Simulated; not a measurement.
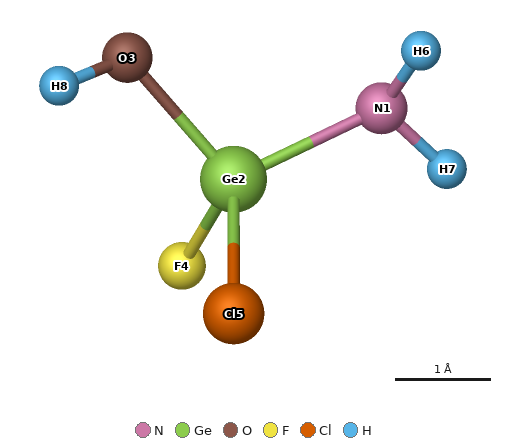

The structure as given in the input (ball-and-stick view, seen at a tilt; atoms are numbered from 1 in the order of the input). Sticks mark near contacts. Bond lengths as drawn: Cl–Ge 2.14 Å, F–Ge 1.72 Å, Ge–N 1.79 Å, Ge–O 1.74 Å, H–N 1.01 Å and H–O 0.96 Å.

# Run report: GeNH$_{3}$ClOF, molecular dynamics (part 1 of 2)

GeNH$_{3}$ClOF, computed with RKS PBE/def2-SVP.

The geometry comes from this level: PBE0-D4/def2-TZVP. Figures and captions count atoms from 1; the log counts them from 0 in places.

The input
```yaml
crystal:
  periodic: [false, false, false]
  atoms:
    - {symbol: N, position_ang: [-1.010254, 0.861159, 0.576138]}
    - {symbol: Ge, position_ang: [0.083836, -0.236758, -0.322080]}
    - {symbol: O, position_ang: [0.774062, -1.365118, 0.816007]}
    - {symbol: F, position_ang: [-0.881260, -1.043063, -1.496292]}
    - {symbol: Cl, position_ang: [1.676578, 0.629414, -1.465344]}
    - {symbol: H, position_ang: [-0.580465, 1.371853, 1.333689]}
    - {symbol: H, position_ang: [-1.564511, 1.479495, 0.001927]}
    - {symbol: H, position_ang: [1.594118, -1.753984, 0.500255]}
basis:
  gaussian: {orbitals: def2-SVP}
hamiltonian: {xc: {name: PBE}}
md: {timestep: 0.5 fs, n_steps: 20, ensemble: nve, temperature: 300, initial_velocities: maxwell_boltzmann, seed: 120}
```

Hardware: 4 threads of Arm Neoverse V1, 23 GiB of memory available, shared host.

Launch command:
```bash
dft run in.yaml --threads 4 --pin off --events-out ev --progress --plain --max-ram 10444MiB
```

The program's output
```
Functional definition: PBE
  name "PBE"
  cite "Perdew, Burke & Ernzerhof, Phys. Rev. Lett. 77, 3865 (1996) doi:10.1103/PhysRevLett.77.3865"
  parent pbe
  parameter kappa = 0.804
  parameter beta = 0.06672455060314922
  exchange = pbe_x(kappa = kappa, mu = beta*pi^2/3)
  correlation = pbe_c(beta = beta)
1183 factors; their error is unknown
mean field evaluation 1: about -75297.3362 eV, gradient 8.8e1 eV
mean field evaluation 2: about -75235.2033 eV, gradient 1.9e2 eV
mean field evaluation 4: about -75310.3542 eV, gradient 1.9e1 eV
mean field evaluation 8: about -75310.9429 eV, gradient 1.0e-1 eV
mean field evaluation 16: about -75310.8746 eV, gradient 5.6e-4 eV
mean field -75310.87455391 eV, -2767.6235923118 hartree, gradient 4.7e-5 eV, S^2 0.000000; 0 other end points of the search recorded, 0 dependent functions left out
the calculation of the forces begins
reference -75310.87458467 eV, -2767.6235934425 hartree; 38, 38 occupied and 69, 69 virtual orbitals, 1183 factors
md step     0: t =     0.00 fs  T =   300.0 K  F+E_penalty+E_count = -75310.87455391 eV  E_kin = 0.232668 eV  conserved = -75310.64188591 eV  (27 SCF iters)
these checks for a lower state are left out or cut short: starts, cluster_reference, orbital_swaps, neighbouring_geometries, increment
1183 factors; their error is unknown
mean field -75310.87819347 eV, -2767.6237260632 hartree, gradient 1.8e-5 eV, S^2 0.000000; 0 other end points of the search recorded, 0 dependent functions left out
[... from here on the field's lines of each further geometry are left out, up to the last ...]
md step     1: t =     0.50 fs  T =   304.6 K  F+E_penalty+E_count = -75310.87819347 eV  E_kin = 0.236246 eV  conserved = -75310.64194698 eV  (30 SCF iters)
md step     2: t =     1.00 fs  T =   301.6 K  F+E_penalty+E_count = -75310.87581983 eV  E_kin = 0.233925 eV  conserved = -75310.64189434 eV  (30 SCF iters)
md step     3: t =     1.50 fs  T =   291.9 K  F+E_penalty+E_count = -75310.86820275 eV  E_kin = 0.226420 eV  conserved = -75310.64178294 eV  (30 SCF iters)
md step     4: t =     2.00 fs  T =   277.7 K  F+E_penalty+E_count = -75310.85705701 eV  E_kin = 0.215394 eV  conserved = -75310.64166272 eV  (30 SCF iters)
md step     5: t =     2.50 fs  T =   261.4 K  F+E_penalty+E_count = -75310.84429039 eV  E_kin = 0.202741 eV  conserved = -75310.64154955 eV  (30 SCF iters)
md step     6: t =     3.00 fs  T =   245.3 K  F+E_penalty+E_count = -75310.83171571 eV  E_kin = 0.190272 eV  conserved = -75310.64144356 eV  (30 SCF iters)
md step     7: t =     3.50 fs  T =   231.6 K  F+E_penalty+E_count = -75310.82099362 eV  E_kin = 0.179635 eV  conserved = -75310.64135859 eV  (30 SCF iters)
md step     8: t =     4.00 fs  T =   221.9 K  F+E_penalty+E_count = -75310.81340466 eV  E_kin = 0.172079 eV  conserved = -75310.64132573 eV  (30 SCF iters)
md step     9: t =     4.50 fs  T =   216.6 K  F+E_penalty+E_count = -75310.80939115 eV  E_kin = 0.168019 eV  conserved = -75310.64137250 eV  (30 SCF iters)
md step    10: t =     5.00 fs  T =   214.9 K  F+E_penalty+E_count = -75310.80817051 eV  E_kin = 0.166674 eV  conserved = -75310.64149690 eV  (30 SCF iters)
md step    11: t =     5.50 fs  T =   214.2 K  F+E_penalty+E_count = -75310.80780443 eV  E_kin = 0.166150 eV  conserved = -75310.64165445 eV  (30 SCF iters)
md step    12: t =     6.00 fs  T =   211.6 K  F+E_penalty+E_count = -75310.80590774 eV  E_kin = 0.164139 eV  conserved = -75310.64176922 eV  (31 SCF iters)
md step    13: t =     6.50 fs  T =   205.1 K  F+E_penalty+E_count = -75310.80081643 eV  E_kin = 0.159048 eV  conserved = -75310.64176890 eV  (31 SCF iters)
md step    14: t =     7.00 fs  T =   194.7 K  F+E_penalty+E_count = -75310.79266102 eV  E_kin = 0.151028 eV  conserved = -75310.64163302 eV  (30 SCF iters)
md step    15: t =     7.50 fs  T =   183.4 K  F+E_penalty+E_count = -75310.78363048 eV  E_kin = 0.142210 eV  conserved = -75310.64142094 eV  (30 SCF iters)
md step    16: t =     8.00 fs  T =   175.1 K  F+E_penalty+E_count = -75310.77704022 eV  E_kin = 0.135794 eV  conserved = -75310.64124652 eV  (30 SCF iters)
md step    17: t =     8.50 fs  T =   173.3 K  F+E_penalty+E_count = -75310.77560577 eV  E_kin = 0.134400 eV  conserved = -75310.64120614 eV  (30 SCF iters)
md step    18: t =     9.00 fs  T =   178.8 K  F+E_penalty+E_count = -75310.77998275 eV  E_kin = 0.138665 eV  conserved = -75310.64131806 eV  (28 SCF iters)
md step    19: t =     9.50 fs  T =   189.5 K  F+E_penalty+E_count = -75310.78845967 eV  E_kin = 0.146935 eV  conserved = -75310.64152479 eV  (30 SCF iters)
the calculation of the forces begins
reference -75310.79782968 eV, -2767.6207727484 hartree; 38, 38 occupied and 69, 69 virtual orbitals, 1183 factors
1183 factors; their error is unknown
mean field evaluation 192: about -75310.7978 eV, gradient 4.8e-2 eV
mean field -75310.79779880 eV, -2767.6207716136 hartree, gradient 1.8e-5 eV, S^2 0.000000; 1 other end points of the search recorded, 0 dependent functions left out
the calculation of the forces begins
reference -75310.79782968 eV, -2767.6207727484 hartree; 38, 38 occupied and 69, 69 virtual orbitals, 1183 factors
md step    20: t =    10.00 fs  T =   201.2 K  F+E_penalty+E_count = -75310.79779880 eV  E_kin = 0.156057 eV  conserved = -75310.64174158 eV  (27 SCF iters)
```

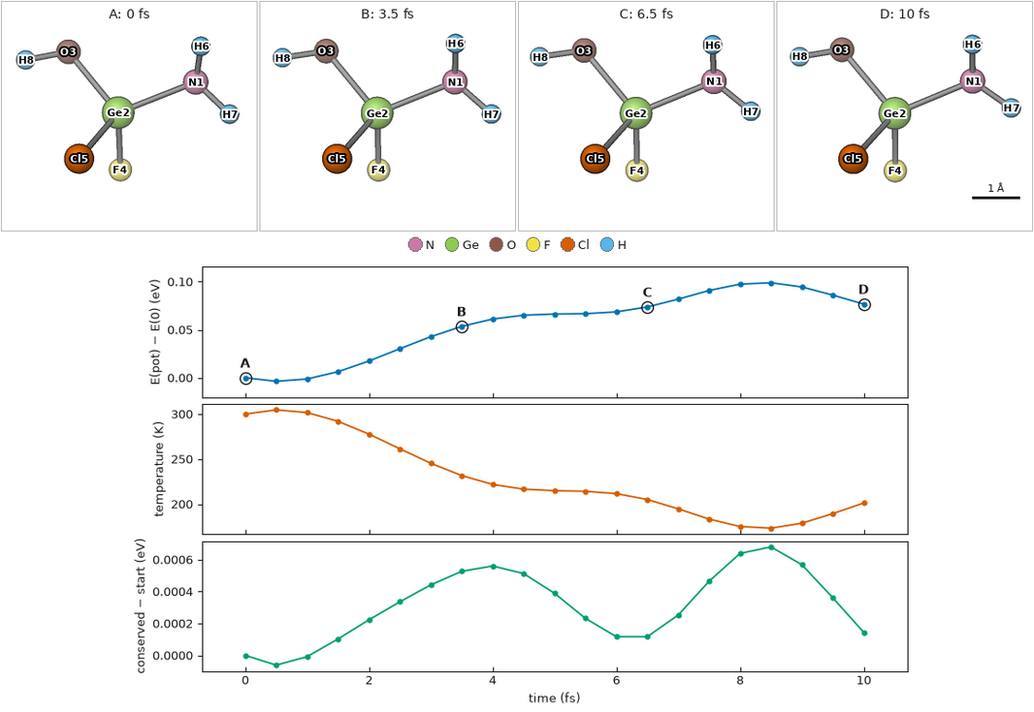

Frames of the molecular dynamics (ball-and-stick, seen on its broad side) above the curves, on which the letters mark them. The trajectory kept here has 21 frames over 10 fs. The temperature starts at 300 K, ranges from 173 to 305 K and averages 195 K over the second half. The potential energy ends 0.077 eV above its first value. The conserved quantity stays within 0.00074 eV. After an unweighted best fit of the last frame on the first, the root-mean-square displacement is 0.08 Å, and H7 has moved furthest (0.16 Å).

```
Total energy: -75310.79782968 eV, -2767.6207727484 hartree
Atom 0 at    -1.024986     0.875341     0.607422 Å, force     0.577919    -1.003231     0.117241 eV/Å
Atom 1 at     0.061163    -0.226307    -0.330222 Å, force     0.965386    -0.527559     1.071312 eV/Å
Atom 2 at     0.822327    -1.393141     0.854011 Å, force    -1.727598     1.207179    -0.157239 eV/Å
Atom 3 at    -0.873216    -1.053046    -1.516078 Å, force    -0.468360    -0.343968    -0.424834 eV/Å
Atom 4 at     1.703334     0.622812    -1.474818 Å, force     0.039680     0.107717    -0.034541 eV/Å
Atom 5 at    -0.508822     1.308210     1.366322 Å, force    -0.096761     0.436312     0.321616 eV/Å
Atom 6 at    -1.718700     1.459604     0.163108 Å, force    -0.179395     0.353279    -0.314524 eV/Å
Atom 7 at     1.656381    -1.755444     0.561312 Å, force     0.889130    -0.229728    -0.579030 eV/Å
Dipole moment:     0.044795     0.369370     0.252718 e Å
```

Trajectory as extended XYZ (Å, eV, eV/Å), 21 frames, from step=0 to step=20
```
8
Properties=species:S:1:pos:R:3:forces:R:3 step=0 time_fs=0.0 energy=-75310.87455 temperature=300.0
N    -1.0103    0.8612    0.5761   -0.1947  -0.4788   0.1375
Ge    0.0838   -0.2368   -0.3221    0.0708   0.2964   0.1347
O     0.7741   -1.3651    0.8160   -0.3923  -0.1492   0.7642
F    -0.8813   -1.0431   -1.4963   -0.4754  -0.3887  -0.5472
Cl    1.6766    0.6294   -1.4653    0.4595   0.2551  -0.3204
H    -0.5805    1.3719    1.3337    0.2828   0.3335   0.4957
H    -1.5645    1.4795    0.0019   -0.3607   0.3986  -0.3807
H     1.5941   -1.7540    0.5003    0.6100  -0.2670  -0.2837
8
Properties=species:S:1:pos:R:3:forces:R:3 step=1 time_fs=0.5 energy=-75310.87819 temperature=304.6
N    -1.0112    0.8620    0.5771   -0.0907  -0.2489   0.3071
Ge    0.0825   -0.2362   -0.3227    0.1551   0.2399   0.2199
O     0.7770   -1.3667    0.8176   -0.6890   0.0454   0.7820
F    -0.8802   -1.0430   -1.4965   -0.5006  -0.4113  -0.5739
Cl    1.6777    0.6289   -1.4657    0.4433   0.2499  -0.3085
H    -0.5661    1.3651    1.3430    0.0468   0.1911   0.1575
H    -1.5789    1.4774    0.0040   -0.1965   0.2939  -0.2007
H     1.5943   -1.7551    0.5088    0.8316  -0.3599  -0.3835
8
Properties=species:S:1:pos:R:3:forces:R:3 step=2 time_fs=1.0 energy=-75310.87582 temperature=301.6
N    -1.0122    0.8628    0.5782   -0.0058   0.0019   0.4618
Ge    0.0812   -0.2357   -0.3233    0.2380   0.1848   0.3006
O     0.7799   -1.3683    0.8192   -0.8716   0.1825   0.7595
F    -0.8791   -1.0430   -1.4968   -0.5241  -0.4322  -0.5984
Cl    1.6789    0.6285   -1.4660    0.4270   0.2446  -0.2968
H    -0.5517    1.3588    1.3527   -0.1987   0.0515  -0.1849
H    -1.5937    1.4761    0.0056   -0.0043   0.1649  -0.0021
H     1.5965   -1.7571    0.5165    0.9395  -0.3981  -0.4397
8
Properties=species:S:1:pos:R:3:forces:R:3 step=3 time_fs=1.5 energy=-75310.86820 temperature=291.9
N    -1.0132    0.8637    0.5793    0.0586   0.2327   0.5847
Ge    0.0800   -0.2351   -0.3238    0.3182   0.1318   0.3766
O     0.7826   -1.3699    0.8210   -0.9173   0.2507   0.6917
F    -0.8782   -1.0430   -1.4972   -0.5454  -0.4510  -0.6205
Cl    1.6800    0.6281   -1.4664    0.4104   0.2395  -0.2852
H    -0.5378    1.3527    1.3620   -0.4308  -0.0646  -0.4941
H    -1.6086    1.4752    0.0072    0.1949   0.0316   0.1935
H     1.6009   -1.7600    0.5231    0.9115  -0.3708  -0.4468
8
Properties=species:S:1:pos:R:3:forces:R:3 step=4 time_fs=2.0 energy=-75310.85706 temperature=277.7
N    -1.0142    0.8645    0.5806    0.1049   0.4139   0.6671
Ge    0.0787   -0.2346   -0.3244    0.3942   0.0811   0.4480
O     0.7852   -1.3714    0.8229   -0.8302   0.2516   0.5826
F    -0.8773   -1.0431   -1.4976   -0.5645  -0.4673  -0.6398
Cl    1.6813    0.6276   -1.4668    0.3932   0.2344  -0.2736
H    -0.5248    1.3464    1.3701   -0.6316  -0.1449  -0.7440
H    -1.6229    1.4743    0.0093    0.3818  -0.0888   0.3681
H     1.6075   -1.7639    0.5286    0.7522  -0.2800  -0.4084
8
Properties=species:S:1:pos:R:3:forces:R:3 step=5 time_fs=2.5 energy=-75310.84429 temperature=261.4
N    -1.0152    0.8655    0.5819    0.1379   0.5272   0.7061
Ge    0.0774   -0.2340   -0.3250    0.4650   0.0328   0.5151
O     0.7877   -1.3729    0.8249   -0.6394   0.1998   0.4437
F    -0.8765   -1.0433   -1.4982   -0.5810  -0.4809  -0.6561
Cl    1.6825    0.6272   -1.4672    0.3755   0.2294  -0.2618
H    -0.5134    1.3397    1.3763   -0.7893  -0.1841  -0.9191
H    -1.6364    1.4732    0.0122    0.5403  -0.1837   0.5085
H     1.6159   -1.7684    0.5331    0.4910  -0.1404  -0.3364
```

Timing: the run behind this (8 atoms in its input) needed 23 s of wall time on 4 threads of Arm Neoverse V1. The machine was shared, so the time is rough. The program was a development build.
